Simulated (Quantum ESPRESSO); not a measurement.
## SrO (Fm-3m): converging a phonon run

Which settings are enough for the phonons of SrO (Fm-3m)?

Main program and level: Quantum ESPRESSO 7.5; DFT LDA, scalar-relativistic, plane waves, GBRV ultrasoft pseudopotentials.

The database entry behind the starting cell differs from later determinations by our own check (about 0.5 % short), so it need not match the best structure at ambient conditions.

**1. The structure**

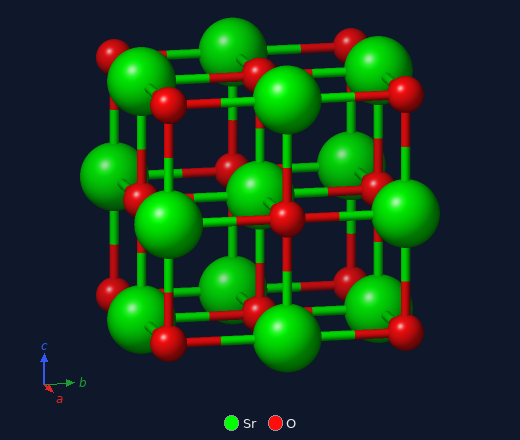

The starting structure, seen slightly off an axis (strontium green, oxygen red). This picture shows the conventional cell, with its axes. Some periodic images of atoms are drawn too.

**2. A first look**

Before anything dear is run, a loose run with smearing shows whether this is a metal and how far the cell is from rest.

probe.in reads:

```
&control
   calculation = 'scf'
   prefix = 'x'
   outdir = './tmp'
   pseudo_dir = './pseudo'
   tprnfor = .true.
   tstress = .true.
   verbosity = 'high'
/
&system
   ibrav = 2
   celldm(1) = 9.69920831
   nat = 2
   ntyp = 2
   ecutwfc = 45.0
   ecutrho = 270.0
   occupations = 'smearing'
   smearing = 'gaussian'
   degauss = 0.01
/
&electrons
   conv_thr = 1.0d-07
   mixing_beta = 0.7
   electron_maxstep = 100
/
ATOMIC_SPECIES
 Sr     87.6200  Sr.upf
 O      15.9990  O.upf
ATOMIC_POSITIONS crystal
 Sr     0.500000000   0.500000000   0.500000000
 O      0.000000000   0.000000000   0.000000000
K_POINTS automatic
 6 6 6 0 0 0
```

The run is started by

```bash
> OMP_NUM_THREADS=1 mpirun -n 4 pw.x -nk 4 -in probe.in > probe.out
```

The program printed:

```text
[banners, grids, parts of the stress and lines that vanish by symmetry left out]
Program PWSCF v.7.5
     bravais-lattice index     =            2
     lattice parameter (alat)  =       9.6992  a.u.
[...]
kinetic-energy cutoff     =      45.0000  Ry
     charge density cutoff     =     270.0000  Ry
     scf convergence threshold =      1.0E-07
[...]
Exchange-correlation= SLA  PZ   NOGX NOGC
                           (   1   1   0   0   0   0   0)
[...]
48 Sym. Ops., with inversion, found
[...]
(     0          1          0      )
                  (     0          0          1      )
[...]
(  0.0000000  1.0000000  0.0000000 )
                  (  0.0000000  0.0000000  1.0000000 )
[...]
(     1          0         -1      )
                  (     0          0         -1      )
[...]
(  0.0000000 -1.0000000  0.0000000 )
[...]
(     0          1         -1      )
                  (     0          1          0      )
[...]
( -1.0000000  0.0000000  0.0000000 )
                  (  0.0000000  1.0000000  0.0000000 )
[...]
number of k points=    16  Gaussian smearing, width (Ry)=  0.0100
[...]
End of self-consistent calculation
[...]
the Fermi energy is     8.7067 ev
!    total energy              =    -102.77397410 Ry
[...]
convergence has been achieved in  10 iterations
[...]
atom    1 type  1   force =     0.00000000    0.00000000    0.00000000
     atom    2 type  2   force =     0.00000000    0.00000000    0.00000000
[...]
Total force =     0.000000     Total SCF correction =     0.000000
[...]
total   stress  (Ry/bohr**3)                   (kbar)     P=      -37.44
[...]
XML data file, charge density, pseudopotentials, collected wavefunctions

   JOB DONE.
```

Elapsed: 2.1 s, on 4 MPI ranks of Arm Neoverse V2, shared host.

Numbers from this step:

| Item | Value |
| --- | --- |
| volume per atom | 16.90 Å³ |
| pressure | -3.744 GPa |
| gap on the k-mesh | 3.159 eV |

A gap of 3.2 eV opens on this mesh, so the crystal is taken as an insulator; the start stands at -3.7 GPa.

**3. Relaxation**

The harmonic expansion starts where the forces on the atoms vanish, and stress shifts the frequencies, so cell and atoms are relaxed with tight thresholds.

relax.in reads:

```
&control
   calculation = 'vc-relax'
   prefix = 'x'
   outdir = './tmp'
   pseudo_dir = './pseudo'
   tprnfor = .true.
   tstress = .true.
   forc_conv_thr = 2.0d-05
   etot_conv_thr = 1.0d-07
   nstep = 40
/
&system
   ibrav = 2
   celldm(1) = 9.69920831
   nat = 2
   ntyp = 2
   ecutwfc = 45.0
   ecutrho = 270.0
   occupations = 'fixed'
   nbnd = 10
/
&electrons
   conv_thr = 1.0d-11
   mixing_beta = 0.7
   electron_maxstep = 100
/
&ions
/
&cell
   press_conv_thr = 0.2
/
ATOMIC_SPECIES
 Sr     87.6200  Sr.upf
 O      15.9990  O.upf
ATOMIC_POSITIONS crystal
 Sr     0.500000000   0.500000000   0.500000000
 O      0.000000000   0.000000000   0.000000000
K_POINTS automatic
 6 6 6 0 0 0
```

The run is started by

```bash
> OMP_NUM_THREADS=1 mpirun -n 4 pw.x -nk 4 -in relax.in > relax.out
```

The program printed:

```text
[banners, grids, parts of the stress and lines that vanish by symmetry left out]
[banner, memory and clock lines left out]
Program PWSCF v.7.5

[...]
kinetic-energy cutoff     =      45.0000  Ry
     charge density cutoff     =     270.0000  Ry
     scf convergence threshold =      1.0E-11
[...]
energy convergence thresh.=      1.0E-07
     force convergence thresh. =      2.0E-05
     press convergence thresh. =      2.0E-01
     Exchange-correlation= SLA  PZ   NOGX NOGC
                           (   1   1   0   0   0   0   0)
[...]
48 Sym. Ops., with inversion, found
[...]
number of k points=    16
[...]
End of self-consistent calculation
[...]
highest occupied, lowest unoccupied level (ev):     7.6921   10.8507
!    total energy              =    -102.77397411 Ry
[...]
convergence has been achieved in  24 iterations
[...]
atom    1 type  1   force =     0.00000000   -0.00000000    0.00000000
     atom    2 type  2   force =     0.00000000    0.00000000    0.00000000
     Total force =     0.000000     Total SCF correction =     0.000000
[...]
total   stress  (Ry/bohr**3)                   (kbar)     P=      -37.61
[...]
number of bfgs steps    =   0
[...]
CELL_PARAMETERS (alat=  9.69920831)
[...]
ATOMIC_POSITIONS (crystal)
Sr               0.5000000000        0.5000000000        0.5000000000
O               -0.0000000000        0.0000000000       -0.0000000000
[...]
New effective cutoffs (rho, wfc):  273.32   45.58
[...]
End of self-consistent calculation
[...]
highest occupied, lowest unoccupied level (ev):     7.9095   11.0543
!    total energy              =    -102.77482839 Ry
[...]
convergence has been achieved in   7 iterations
[...]
atom    1 type  1   force =    -0.00000000    0.00000000   -0.00000000
     atom    2 type  2   force =     0.00000000   -0.00000000    0.00000000
     Total force =     0.000000     Total SCF correction =     0.000000
[...]
total   stress  (Ry/bohr**3)                   (kbar)     P=      -20.14
[...]
number of bfgs steps    =   1
[...]
CELL_PARAMETERS (alat=  9.69920831)
[...]
ATOMIC_POSITIONS (crystal)
Sr               0.5000000000        0.5000000000        0.5000000000
O                0.0000000000        0.0000000000       -0.0000000000
[...]
New effective cutoffs (rho, wfc):  277.30   46.24
[...]
End of self-consistent calculation
[...]
highest occupied, lowest unoccupied level (ev):     8.1605   11.2877
!    total energy              =    -102.77513539 Ry
[...]
convergence has been achieved in  11 iterations
[...]
atom    1 type  1   force =     0.00000000   -0.00000000    0.00000000
     atom    2 type  2   force =     0.00000000    0.00000000   -0.00000000
     Total force =     0.000000     Total SCF correction =     0.000000
[...]
total   stress  (Ry/bohr**3)                   (kbar)     P=        1.57
[...]
number of bfgs steps    =   2
[...]
CELL_PARAMETERS (alat=  9.69920831)
[...]
ATOMIC_POSITIONS (crystal)
[...]
New effective cutoffs (rho, wfc):  277.02   46.19
[...]
End of self-consistent calculation
[...]
highest occupied, lowest unoccupied level (ev):     8.1423   11.2709
!    total energy              =    -102.77513887 Ry
[...]
convergence has been achieved in   7 iterations
[...]
atom    1 type  1   force =    -0.00000000   -0.00000000    0.00000000
     atom    2 type  2   force =     0.00000000    0.00000000    0.00000000
     Total force =     0.000000     Total SCF correction =     0.000000
[...]
total   stress  (Ry/bohr**3)                   (kbar)     P=       -0.06
[...]
number of bfgs steps    =   3
[...]
small trust_radius: resetting bfgs history
[...]
CELL_PARAMETERS (alat=  9.69920831)
[...]
ATOMIC_POSITIONS (crystal)
[...]
New effective cutoffs (rho, wfc):  277.02   46.19
[...]
End of self-consistent calculation
[...]
highest occupied, lowest unoccupied level (ev):     8.1427   11.2712
!    total energy              =    -102.77513887 Ry
[...]
convergence has been achieved in   4 iterations
[...]
atom    1 type  1   force =     0.00000000    0.00000000    0.00000000
     atom    2 type  2   force =     0.00000000    0.00000000    0.00000000
     Total force =     0.000000     Total SCF correction =     0.000000
[...]
total   stress  (Ry/bohr**3)                   (kbar)     P=       -0.03
[...]
bfgs converged in   5 scf cycles and   4 bfgs steps
[...]
End of BFGS Geometry Optimization
     Final enthalpy           =    -102.7751388728 Ry
     File ./tmp/x.bfgs deleted, as requested
[...]
CELL_PARAMETERS (alat=  9.69920831)
[...]
ATOMIC_POSITIONS (crystal)
Sr               0.5000000000        0.5000000000        0.5000000000
O                0.0000000000        0.0000000000       -0.0000000000
[...]
Final scf calculation at the relaxed structure.
[...]
kinetic-energy cutoff     =      45.0000  Ry
     charge density cutoff     =     270.0000  Ry
     scf convergence threshold =      1.0E-13
[...]
press convergence thresh. =      2.0E-01
     Exchange-correlation= SLA  PZ   NOGX NOGC
                           (   1   1   0   0   0   0   0)
[...]
48 Sym. Ops., with inversion, found
[...]
number of k points=    16
[...]
c_bands:  1 eigenvalues not converged
[...]
End of self-consistent calculation
[...]
highest occupied, lowest unoccupied level (ev):     8.1428   11.2713
!    total energy              =    -102.77509070 Ry
[...]
convergence has been achieved in  17 iterations
[...]
atom    1 type  1   force =     0.00000000   -0.00000000    0.00000000
     atom    2 type  2   force =    -0.00000000    0.00000000   -0.00000000
     Total force =     0.000000     Total SCF correction =     0.000000
[...]
total   stress  (Ry/bohr**3)                   (kbar)     P=        0.20
[...]
XML data file, charge density, pseudopotentials, collected wavefunctions
```

Wall time 8.7 s (4 MPI ranks); 35 s of CPU time.

The steps of the relaxation:

| step | energy less that of the first step (eV) | largest force (eV/Å) | pressure (GPa) | volume (Å³) |
| --- | --- | --- | --- | --- |
| 1 | 0.0000 | 0.0000 | -3.76 | 33.80 |
| 2 | -0.0116 | 0.0000 | -2.01 | 33.16 |
| 3 | -0.0158 | 0.0000 | 0.16 | 32.45 |
| 4 | -0.0158 | 0.0000 | -0.01 | 32.50 |
| 5 | -0.0158 | 0.0000 | 0.00 | 32.50 |
| 6 | -0.0152 | 0.0000 | 0.02 | 32.50 |

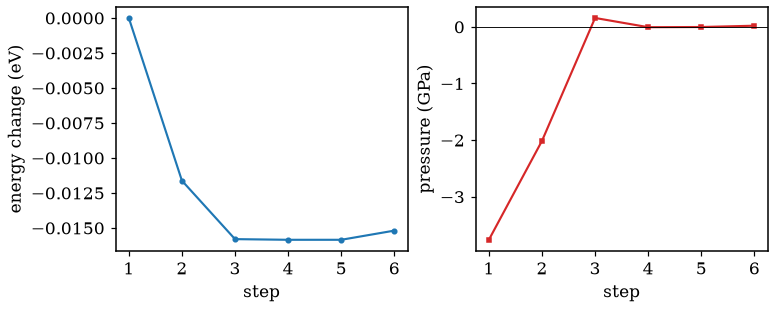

Energy and pressure along the relaxation.

| conventional cell, symmetrised | before | after | change |
| --- | --- | --- | --- |
| a (Å) | 5.133 | 5.066 | -1.3 % |
| b (Å) | 5.133 | 5.066 | -1.3 % |
| c (Å) | 5.133 | 5.066 | -1.3 % |
| volume (Å³/atom) | 16.90 | 16.25 | -3.9 % |

The relaxed structure:

```
CELL_PARAMETERS angstrom
-2.53280 0.00000 2.53280
0.00000 2.53280 2.53280
-2.53280 2.53280 0.00000
ATOMIC_POSITIONS crystal
Sr 0.50000 0.50000 0.50000
O 0.00000 0.00000 0.00000
```

The last row of the table of steps is pw.x's closing run on a basis chosen anew for the final cell, so its energy can jump.

Numbers from this step:

```
volume per atom   : 16.25 Å³
pressure          : 0.02 GPa
gap on the k-mesh : 3.129 eV
```

The volume changes by -3.9 % from the cell with which this run began.

**4. Ground state**

The response is built on this ground state, so it is converged far tighter than an energy would need. With a gap, occupations are fixed, which also allows the response to an electric field.

scf.in reads:

```
&control
   calculation = 'scf'
   prefix = 'x'
   outdir = './tmp'
   pseudo_dir = './pseudo'
   tprnfor = .true.
   tstress = .true.
/
&system
   ibrav = 2
   celldm(1) = 9.57258288
   nat = 2
   ntyp = 2
   ecutwfc = 45.0
   ecutrho = 270.0
   occupations = 'fixed'
   nbnd = 10
/
&electrons
   conv_thr = 1.0d-12
   mixing_beta = 0.7
   electron_maxstep = 100
/
ATOMIC_SPECIES
 Sr     87.6200  Sr.upf
 O      15.9990  O.upf
ATOMIC_POSITIONS crystal
 Sr     0.500000000   0.500000000   0.500000000
 O      0.000000000   0.000000000   0.000000000
K_POINTS automatic
 8 8 8 0 0 0
```

The run is started by

```bash
> OMP_NUM_THREADS=1 mpirun -n 4 pw.x -nk 4 -in scf.in > scf.out
```

The program printed:

```text
[banners, grids, parts of the stress and lines that vanish by symmetry left out]
[banner, memory and clock lines left out]
Program PWSCF v.7.5

[...]
kinetic-energy cutoff     =      45.0000  Ry
     charge density cutoff     =     270.0000  Ry
     scf convergence threshold =      1.0E-12
[...]
Exchange-correlation= SLA  PZ   NOGX NOGC
                           (   1   1   0   0   0   0   0)
[...]
48 Sym. Ops., with inversion, found
[...]
number of k points=    29
[...]
End of self-consistent calculation
[...]
highest occupied, lowest unoccupied level (ev):     8.1424   11.2713
!    total energy              =    -102.77510117 Ry
[...]
convergence has been achieved in  25 iterations
[...]
atom    1 type  1   force =     0.00000000    0.00000000   -0.00000000
     atom    2 type  2   force =     0.00000000    0.00000000    0.00000000
     Total force =     0.000000     Total SCF correction =     0.000000
[...]
total   stress  (Ry/bohr**3)                   (kbar)     P=        0.19
[...]
XML data file, charge density, pseudopotentials, collected wavefunctions
```

Run time: 4.6 s. Hardware: 4 MPI ranks; 18 s of CPU time.

Read from the output:

```
pressure : 0.019 GPa
```

The cell stands at 0.019 GPa, close enough for phonons.

**5. Self-consistent run for the response, cutoff 16 Ry**

Energy, stress and frequencies converge at unlike rates, so the cutoff is scanned on the frequencies themselves.

scf.in: that of step 4 with these lines changed.

```diff
@@ -13,4 +13,4 @@
    ntyp = 2
-   ecutwfc = 45.0
-   ecutrho = 270.0
+   ecutwfc = 16.0
+   ecutrho = 96.0
    occupations = 'fixed'
```

The program printed:

```text
[banners, grids, parts of the stress and lines that vanish by symmetry left out]
[banner, memory and clock lines left out]
Program PWSCF v.7.5

[...]
kinetic-energy cutoff     =      16.0000  Ry
     charge density cutoff     =      96.0000  Ry
     scf convergence threshold =      1.0E-12
[...]
Exchange-correlation= SLA  PZ   NOGX NOGC
                           (   1   1   0   0   0   0   0)
[...]
48 Sym. Ops., with inversion, found
[...]
number of k points=    29
[...]
End of self-consistent calculation
[...]
highest occupied, lowest unoccupied level (ev):     8.3414   11.4055
!    total energy              =    -102.10944990 Ry
[...]
convergence has been achieved in   9 iterations
[...]
atom    1 type  1   force =     0.00000000    0.00000000   -0.00000000
     atom    2 type  2   force =     0.00000000   -0.00000000    0.00000000
     Total force =     0.000000     Total SCF correction =     0.000000
[...]
total   stress  (Ry/bohr**3)                   (kbar)     P=    -1214.97
[...]
XML data file, charge density, pseudopotentials, collected wavefunctions
```

Elapsed: 1.2 s, on 4 MPI ranks; 4.4 s of CPU time.

(Part 1 of 7 ends here.)

[Host names and launcher messages were left out of these logs when they were recorded.]

[Logs are printed without paths, hosts, clocks, repeated set-up lines and the standing remarks that a program may print on its own settings, such as how far it seeks lower states.]

[Hosts, paths, dates, database ids (printed as entryN), source tags and the programs' standing remarks are cut or masked in the printed files.]
